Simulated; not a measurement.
# SiH₄S (triplet): correlated methods under varied settings at distance Si1–H5 along a hydrogen transfer = 1.381 Å

Aim: run SiH₄S (triplet) at one geometry under a spread of methods, basis sets, frozen cores, active spaces and options, and see what each costs and gives.

The runs use an electronic-structure code, Gaussian basis; the settings change from run to run.

## 1. The geometry

The geometry derives from fragments relaxed apart (PBE0/def2-TZVP) and kept rigid, so it is no stationary point. A hydrogen atom is moved between rigid fragments.

6 atoms, charge 0, spin multiplicity 3.

Atoms are counted from 1 here; the program's logs count them from 0.

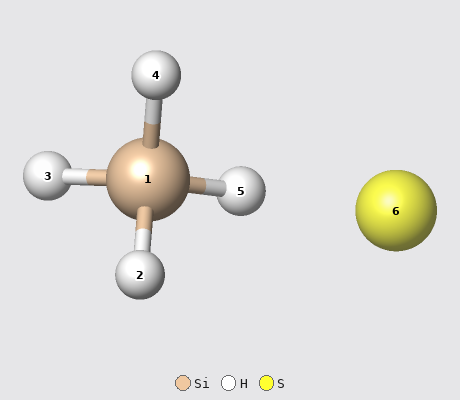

The geometry (silicon light orange, hydrogen white, sulfur yellow); atoms are numbered from 1 in the order of the file.

## 2. NEVPT2(2,3)/6-31G*

in.yaml

```yaml
crystal:
  periodic: [false, false, false]
  atoms:
    - {symbol: Si, position_ang: [-1.841871, 0.000000, 0.000000]}
    - {symbol: H, position_ang: [-2.336742, 1.399708, 0.000001]}
    - {symbol: H, position_ang: [-2.336742, -0.699854, 1.212183]}
    - {symbol: H, position_ang: [-2.336742, -0.699854, -1.212182]}
    - {symbol: H, position_ang: [-0.460871, 0.000000, 0.000000]}
    - {symbol: S, position_ang: [1.848129, 0.000000, 0.000000]}
basis:
  gaussian: {orbitals: "6-31G*"}
magnetization: {spin_polarized: false, initial_magnetization: 2}
correlation: {method: sc_nevpt2, electrons: outside_noble_gas, active_space: {window: {electrons: 2, orbitals: 3}}}
scf: {lower_state_search: full}
```

Started as:

```sh
dft run in.yaml --threads 1 --pin off --events-out ev --progress --plain --max-ram 2393MiB
```

Standard output:

```text
Functional definition: HF
  name "HF"
  cite "Fock, Z. Phys. 61, 126 (1930) doi:10.1007/BF01340294"
  parent pbe
  exchange = exact_x
  correlation = 0
459 factors; integrals over basis functions are off by at most 7.7e-4 eV
mean field evaluation 1: about -18738.8824 eV, gradient 1.1e1 eV
mean field evaluation 2: about -18738.9078 eV, gradient 1.1e1 eV
mean field evaluation 4: about -18740.0830 eV, gradient 8.5e-1 eV
mean field evaluation 8: about -18740.0895 eV, gradient 1.8e-1 eV
mean field evaluation 16: about -18740.0897 eV, gradient 4.8e-2 eV
mean field evaluation 32: about -18740.0898 eV, gradient 1.1e-2 eV
mean field evaluation 64: about -18740.0885 eV, gradient 2.0e-1 eV
mean field evaluation 96: about -18694.3855 eV, gradient 3.4e1 eV
mean field evaluation 128: about -18740.0702 eV, gradient 2.0e0 eV
mean field evaluation 160: about -18740.0898 eV, gradient 8.3e-5 eV
mean field evaluation 192: about -18740.0898 eV, gradient 2.9e-2 eV
mean field -18740.08978421 eV, -688.6855970806 hartree, gradient 3.2e-6 eV, S^2 2.000000; 13 other end points of the search recorded, 0 dependent functions left out
reference -18740.08978421 eV, -688.6855970806 hartree; 18, 16 occupied and 28, 30 virtual orbitals, 459 factors
state -18740.08978421 eV, -688.6855970806 hartree
state -18740.08978421 eV, -688.6855970806 hartree; corrected -18744.63585428 eV, -688.8526620745 hartree
WARN: 1 active orbitals are nearly empty or full. The corrections depend on them more than the energy does, and are more stable in an active space without them
Total energy: -18744.63585428 eV, -688.8526620745 hartree
```

It took 2.2 s on 1 thread of Arm Neoverse V2, shared host.

From the report: 4 determinants; active occupations 1.00, 1.00, 0.00. The report marks this result as in doubt.

## 3. CCSDT(Q) on ROHF/6-31G

Edit in.yaml of step 2 so:

```diff
@@ -10,5 +10,4 @@
 basis:
-  gaussian: {orbitals: "6-31G*"}
+  gaussian: {orbitals: 6-31G}
 magnetization: {spin_polarized: false, initial_magnetization: 2}
-correlation: {method: sc_nevpt2, electrons: outside_noble_gas, active_space: {window: {electrons: 2, orbitals: 3}}}
-scf: {lower_state_search: full}
+correlation: {method: ccsdt_q, electrons: outside_noble_gas, diis_vectors: 2}
```

Same command.

Standard output, cut to the lines that bear on the results:

```text
Functional definition: HF
  name "HF"
  cite "Fock, Z. Phys. 61, 126 (1930) doi:10.1007/BF01340294"
  parent pbe
[...]
717 factors; integrals over basis functions are off by at most 5.4e-8 eV
[...]
mean field -18738.64199641 eV, -688.6323918604 hartree, gradient 1.7e-6 eV, S^2 2.000000; 10 other end points of the search recorded, 0 dependent functions left out
[...]
determinant -18738.64199641 eV, -688.6323918604 hartree, with singles and doubles -18741.61682145 eV, -688.7417146642 hartree
determinant -18738.37298684 eV, -688.6225059411 hartree, with singles and doubles -18741.31549229 eV, -688.7306410219 hartree
determinant -18738.64199641 eV, -688.6323918604 hartree, with singles and doubles -18741.61677193 eV, -688.7417128443 hartree
determinant -18738.37298684 eV, -688.6225059411 hartree, with singles and doubles -18741.31546912 eV, -688.7306401701 hartree
[...]
10 core orbitals not correlated: weight in the atoms' cores, before any rotation towards them, 1.000 or more for the frozen orbitals, at most 0.000 for the correlated occupied ones
reference -18738.64199641 eV, -688.6323918604 hartree; 8, 6 occupied and 16, 18 virtual orbitals, 717 factors
second order -2.18434952 eV of doubles, -0.00899515 eV of singles
cycle   1  -2.72489828 eV  change   -5.3e-1 eV  update   6.0e-2
[...]
cycle  16  -3.01532353 eV  change   -6.5e-7 eV  update   1.3e-6
perturbative correction -0.00040227 eV, -0.0000147833 hartree
Total energy: -18741.65772222 eV, -688.7432177397 hartree
```

Wall time 9 s (1 thread of Arm Neoverse V2, shared host).

From the report: correlation -3.0157 eV; T1 0.010; largest double amplitude 0.05.

## 4. BCCD on ROHF/def2-SVP

Edit in.yaml of step 3 so:

```diff
@@ -10,4 +10,5 @@
 basis:
-  gaussian: {orbitals: 6-31G}
+  gaussian: {orbitals: def2-SVP}
 magnetization: {spin_polarized: false, initial_magnetization: 2}
-correlation: {method: ccsdt_q, electrons: outside_noble_gas, diis_vectors: 2}
+correlation: {method: bccd, electrons: valence, diis_vectors: 1}
+output: {forces: true}
```

Launched as before.

Standard output, cut to the lines that bear on the results:

```text
Functional definition: HF
  name "HF"
  cite "Fock, Z. Phys. 61, 126 (1930) doi:10.1007/BF01340294"
  parent pbe
[...]
529 factors; integrals over basis functions are off by at most 1.1e-3 eV
[...]
mean field -18735.16363682 eV, -688.5045645030 hartree, gradient 7.2e-7 eV, S^2 2.000000; 12 other end points of the search recorded, 0 dependent functions left out
[...]
determinant -18735.16363682 eV, -688.5045645030 hartree, with singles and doubles -18742.04724533 eV, -688.7575324502 hartree
determinant -18734.92217788 eV, -688.4956910508 hartree, with singles and doubles -18741.82115239 eV, -688.7492236878 hartree
determinant -18735.16363682 eV, -688.5045645030 hartree, with singles and doubles -18742.04711870 eV, -688.7575277963 hartree
determinant -18734.92217788 eV, -688.4956910508 hartree, with singles and doubles -18741.82100412 eV, -688.7492182387 hartree
[...]
reference -18735.16363682 eV, -688.5045645030 hartree; 8, 6 occupied and 38, 40 virtual orbitals, 529 factors
second order -5.52703477 eV of doubles, -0.07308698 eV of singles
cycle   1  -6.88266300 eV  change    8.2e-4 eV  update   2.5e-3
[...]
cycle  11  -6.88119688 eV  change  -1.5e-10 eV  update   1.4e-9
[...]
Total energy: -18742.04483370 eV, -688.7574438241 hartree
Atom 0 at    -1.841871     0.000000     0.000000 Å, force    -2.503976     0.012214     0.000000 eV/Å
Atom 1 at    -2.336742     1.399708     0.000001 Å, force    -0.016514    -0.017736     0.000000 eV/Å
Atom 2 at    -2.336742    -0.699854     1.212183 Å, force    -0.012612     0.004171    -0.011291 eV/Å
Atom 3 at    -2.336742    -0.699854    -1.212182 Å, force    -0.012612     0.004171     0.011291 eV/Å
Atom 4 at    -0.460871     0.000000     0.000000 Å, force     2.075573    -0.000127    -0.000000 eV/Å
Atom 5 at     1.848129     0.000000     0.000000 Å, force     0.470141    -0.002693    -0.000000 eV/Å
Dipole moment:    -0.022662    -0.000212     0.000000 e Å
```

Wall time 17 s (1 thread of Arm Neoverse V2, shared host); peak memory 0.29 GiB.

From the report: correlation -6.8812 eV; largest double amplitude 0.04.

## 5. CCSD/STO-3G

Edit in.yaml of step 4 so:

```diff
@@ -10,5 +10,6 @@
 basis:
-  gaussian: {orbitals: def2-SVP}
+  gaussian: {orbitals: STO-3G}
 magnetization: {spin_polarized: false, initial_magnetization: 2}
-correlation: {method: bccd, electrons: valence, diis_vectors: 1}
+hamiltonian: {xc: {name: PBE0}}
+correlation: {method: ccsd, electrons: all}
 output: {forces: true}
```

Launched as before.

Standard output, cut to the lines that bear on the results:

```text
Functional definition: PBE0
  name "PBE0"
  cite "Adamo & Barone, J. Chem. Phys. 110, 6158 (1999) doi:10.1063/1.478522"
  cite "Perdew, Burke & Ernzerhof, Phys. Rev. Lett. 77, 3865 (1996) doi:10.1103/PhysRevLett.77.3865"
  parent pbe
[...]
234 factors; integrals over basis functions are off by at most 3.2e-5 eV
[...]
mean field -18556.39597035 eV, -681.9349739333 hartree, gradient 4.4e-10 eV, S^2 2.000000; 5 other end points of the search recorded, 0 dependent functions left out
[...]
reference -18531.75133055 eV, -681.0293001254 hartree; 18, 16 occupied and 4, 6 virtual orbitals, 234 factors
second order -1.37657960 eV of doubles, -0.14591536 eV of singles
cycle   1  -1.90351901 eV  change   -3.9e-1 eV  update   5.1e-2
[...]
cycle   8  -2.11635083 eV  change    1.6e-9 eV  update   2.0e-9
[...]
Total energy: -18533.86768138 eV, -681.1070745840 hartree
Atom 0 at    -1.841871     0.000000     0.000000 Å, force    -3.031135    -0.000735     0.000127 eV/Å
Atom 1 at    -2.336742     1.399708     0.000001 Å, force     0.290401    -0.881392     0.000110 eV/Å
Atom 2 at    -2.336742    -0.699854     1.212183 Å, force     0.288466     0.440792    -0.764478 eV/Å
Atom 3 at    -2.336742    -0.699854    -1.212182 Å, force     0.288815     0.440600     0.764367 eV/Å
Atom 4 at    -0.460871     0.000000     0.000000 Å, force     1.666589     0.000106    -0.000018 eV/Å
Atom 5 at     1.848129     0.000000     0.000000 Å, force     0.496862     0.000628    -0.000108 eV/Å
Dipole moment:     0.013436    -0.000127     0.000022 e Å
```

It took 11 s on 1 thread of Arm Neoverse V2, shared host.

From the report: correlation -2.1164 eV; T1 0.008; largest double amplitude 0.07. The orbitals are Kohn-Sham ones, so correlation energy and T1 don't compare with those on Hartree-Fock orbitals.

## 6. CISD/cc-pVDZ

Edit in.yaml of step 5 so:

```diff
@@ -10,6 +10,5 @@
 basis:
-  gaussian: {orbitals: STO-3G}
+  gaussian: {orbitals: cc-pVDZ}
 magnetization: {spin_polarized: false, initial_magnetization: 2}
-hamiltonian: {xc: {name: PBE0}}
-correlation: {method: ccsd, electrons: all}
-output: {forces: true}
+correlation: {active_space: {ras: {orbitals: [6, 2, 38], electrons: 14, max_holes: 2, max_particles: 2}, fixed_orbitals: true}}
+accuracy: high
```

Launched as before.

Standard output, cut to the lines that bear on the results:

```text
Functional definition: HF
  name "HF"
  cite "Fock, Z. Phys. 61, 126 (1930) doi:10.1007/BF01340294"
  parent pbe
[...]
1235 factors; integrals over basis functions are off by at most 3.6e-9 eV
[...]
mean field -18741.10613511 eV, -688.7229472873 hartree, gradient 4.1e-8 eV, S^2 2.000000; 14 other end points of the search recorded, 0 dependent functions left out
reference -18741.10613511 eV, -688.7229472873 hartree; 18, 16 occupied and 38, 40 virtual orbitals, 1235 factors
state -18747.49005751 eV, -688.9575521085 hartree
Total energy: -18747.49005751 eV, -688.9575521085 hartree
```

Wall time 9 s (1 thread of Arm Neoverse V2, shared host).

From the report: 226,818 determinants.

## 7. MP2 on UHF/STO-3G

Edit in.yaml of step 6 so:

```diff
@@ -10,5 +10,6 @@
 basis:
-  gaussian: {orbitals: cc-pVDZ}
-magnetization: {spin_polarized: false, initial_magnetization: 2}
-correlation: {active_space: {ras: {orbitals: [6, 2, 38], electrons: 14, max_holes: 2, max_particles: 2}, fixed_orbitals: true}}
-accuracy: high
+  gaussian: {orbitals: STO-3G}
+magnetization: {spin_polarized: true, initial_magnetization: 2}
+hamiltonian: {pseudopotentials: {relativity: scalar}}
+correlation: {method: mp2, electrons: all}
+output: {forces: true}
```

Same command.

Standard output, cut to the lines that bear on the results:

```text
Functional definition: HF
  name "HF"
  cite "Fock, Z. Phys. 61, 126 (1930) doi:10.1007/BF01340294"
  parent pbe
[...]
234 factors; integrals over basis functions are off by at most 3.2e-5 eV
[...]
mean field -18567.25049382 eV, -682.3338703133 hartree, gradient 9.0e-6 eV, S^2 2.000258; 11 other end points of the search recorded, 0 dependent functions left out
reference -18567.25049382 eV, -682.3338703133 hartree; 18, 16 occupied and 4, 6 virtual orbitals, 234 factors
second order -1.33735992 eV of doubles, -0.00000000 eV of singles
[...]
Total energy: -18568.58785373 eV, -682.3830173838 hartree
Relativity: scalar
Atom 0 at    -1.841871     0.000000     0.000000 Å, force    -3.100811     0.000809     0.000000 eV/Å
Atom 1 at    -2.336742     1.399708     0.000001 Å, force     0.393305    -1.186165    -0.000000 eV/Å
Atom 2 at    -2.336742    -0.699854     1.212183 Å, force     0.395133     0.593064    -1.026006 eV/Å
Atom 3 at    -2.336742    -0.699854    -1.212182 Å, force     0.395134     0.593064     1.026006 eV/Å
Atom 4 at    -0.460871     0.000000     0.000000 Å, force     1.417408    -0.000117    -0.000000 eV/Å
Atom 5 at     1.848129     0.000000     0.000000 Å, force     0.499831    -0.000655    -0.000000 eV/Å
Dipole moment:     0.015490     0.000138    -0.000000 e Å
```

Run time: 0.51 s. Hardware: 1 thread of Arm Neoverse V2, shared host.

From the report: ⟨S²⟩ of the determinant 2.000 (pure triplet: 2.00).

## 8. BCCD on UHF/6-31G*

Edit in.yaml of step 7 so:

```diff
@@ -10,6 +10,6 @@
 basis:
-  gaussian: {orbitals: STO-3G}
+  gaussian: {orbitals: "6-31G*"}
 magnetization: {spin_polarized: true, initial_magnetization: 2}
-hamiltonian: {pseudopotentials: {relativity: scalar}}
-correlation: {method: mp2, electrons: all}
-output: {forces: true}
+correlation: {method: bccd, electrons: valence}
+accuracy: high
+scf: {omitted_lower_state_checks: [cluster_reference]}
```

The command is unchanged.

Standard output, cut to the lines that bear on the results:

```text
Functional definition: HF
  name "HF"
  cite "Fock, Z. Phys. 61, 126 (1930) doi:10.1007/BF01340294"
  parent pbe
[...]
866 factors; integrals over basis functions are off by at most 4.7e-9 eV
[...]
mean field -18740.19529591 eV, -688.6894745641 hartree, gradient 3.7e-8 eV, S^2 2.006689; 8 other end points of the search recorded, 0 dependent functions left out
10 core orbitals not correlated: weight in the atoms' cores, before any rotation towards them, 1.000 or more for the frozen orbitals, at most 0.000 for the correlated occupied ones
reference -18740.19529591 eV, -688.6894745641 hartree; 8, 6 occupied and 28, 30 virtual orbitals, 866 factors
second order -4.40672361 eV of doubles, -0.00000000 eV of singles
cycle   1  -5.25177144 eV  change   -8.5e-1 eV  update   6.6e-2
[...]
cycle  24  -5.55111364 eV  change   1.2e-10 eV  update   1.4e-9
Total energy: -18745.74640955 eV, -688.8934742275 hartree
Checks for a lower state left out: cluster_reference
```

Wall time 4.5 s (1 thread of Arm Neoverse V2, shared host).

From the report: ⟨S²⟩ of the determinant 2.007 (pure triplet: 2.00); correlation -5.5511 eV; largest double amplitude 0.04.

## 9. BCCD on UHF/6-31G

Edit in.yaml of step 8 so:

```diff
@@ -10,6 +10,5 @@
 basis:
-  gaussian: {orbitals: "6-31G*"}
+  gaussian: {orbitals: 6-31G, fitting: {mean_field: def2-universal-jkfit}}
 magnetization: {spin_polarized: true, initial_magnetization: 2}
 correlation: {method: bccd, electrons: valence}
-accuracy: high
-scf: {omitted_lower_state_checks: [cluster_reference]}
+output: {forces: true}
```

The command is unchanged.

Standard output, cut to the lines that bear on the results:

```text
Functional definition: HF
  name "HF"
  cite "Fock, Z. Phys. 61, 126 (1930) doi:10.1007/BF01340294"
  parent pbe
[...]
328 factors; integrals over basis functions are off by at most 8.0e-2 eV
[...]
mean field -18738.65871686 eV, -688.6330063254 hartree, gradient 9.6e-7 eV, S^2 2.002418; 10 other end points of the search recorded, 0 dependent functions left out
determinant -18738.65871686 eV, -688.6330063254 hartree, with singles and doubles -18741.61718601 eV, -688.7417280613 hartree
determinant -18738.38942663 eV, -688.6231100921 hartree, with singles and doubles -18741.31565707 eV, -688.7306470775 hartree
determinant -18738.65871686 eV, -688.6330063254 hartree, with singles and doubles -18741.61715276 eV, -688.7417268397 hartree
determinant -18738.38942663 eV, -688.6231100921 hartree, with singles and doubles -18741.31563992 eV, -688.7306464472 hartree
[...]
reference -18738.65871686 eV, -688.6330063254 hartree; 8, 6 occupied and 16, 18 virtual orbitals, 328 factors
second order -2.17994394 eV of doubles, -0.00000000 eV of singles
cycle   1  -2.95724748 eV  change    1.2e-3 eV  update   2.1e-3
[...]
cycle   4  -2.95645874 eV  change   9.5e-10 eV  update   1.1e-9
[...]
Total energy: -18741.61517559 eV, -688.7416541800 hartree
Atom 0 at    -1.841871     0.000000     0.000000 Å, force    -2.556097     0.010627     0.000000 eV/Å
Atom 1 at    -2.336742     1.399708     0.000001 Å, force    -0.192246     0.504103     0.000000 eV/Å
Atom 2 at    -2.336742    -0.699854     1.212183 Å, force    -0.189056    -0.256185     0.440089 eV/Å
Atom 3 at    -2.336742    -0.699854    -1.212182 Å, force    -0.189056    -0.256185    -0.440089 eV/Å
Atom 4 at    -0.460871     0.000000     0.000000 Å, force     2.639119    -0.000067    -0.000000 eV/Å
Atom 5 at     1.848129     0.000000     0.000000 Å, force     0.487335    -0.002293    -0.000000 eV/Å
Dipole moment:    -0.049810    -0.000195     0.000000 e Å
```

Run time: 3 s. Hardware: 1 thread of Arm Neoverse V2, shared host.

From the report: ⟨S²⟩ of the determinant 2.002 (pure triplet: 2.00); correlation -2.9565 eV; largest double amplitude 0.05.

## 10. The runs in one table

Where basis and cores are those of an earlier UCCSDT(Q)/cc-pVDZ run (-18748.2416 eV), and the state is the same kind, the miss against it is given. † marks a result that the program doubts.

| level | correlated | functions | energy (eV) | from UCCSDT(Q) (meV) | time |
| --- | --- | --- | --- | --- | --- |
| NEVPT2(2,3)/6-31G* † | outside noble gas | 46 | -18744.6359 |  | 2.2 s |
| CCSDT(Q) on ROHF/6-31G | outside noble gas | 34 | -18741.6577 |  | 9 s |
| BCCD on ROHF/def2-SVP | valence | 56 | -18742.0448 |  | 17 s |
| CCSD/STO-3G (on PBE0 orbitals) | all | 22 | -18533.8677 |  | 11 s |
| CISD/cc-pVDZ | outside noble gas | 56 | -18747.4901 | 751.5 | 9 s |
| MP2 on UHF/STO-3G (relativity set) | all | 22 | -18568.5879 |  | 0.51 s |
| BCCD on UHF/6-31G* | valence | 46 | -18745.7464 |  | 4.5 s |
| BCCD on UHF/6-31G | valence | 34 | -18741.6152 |  | 3 s |

## 11. Outcome

```
quantity                                       value
    runs                                           8
quickest  MP2 on UHF/STO-3G (relativity set), 0.51 s
 slowest                 BCCD on ROHF/def2-SVP, 17 s
```

In words: Total energies in different bases, with other cores or another treatment of relativity can't be set against each other. BCCD on ROHF/def2-SVP took 33 times as long as MP2 on UHF/STO-3G (relativity set); the jobs differ in more than the method.
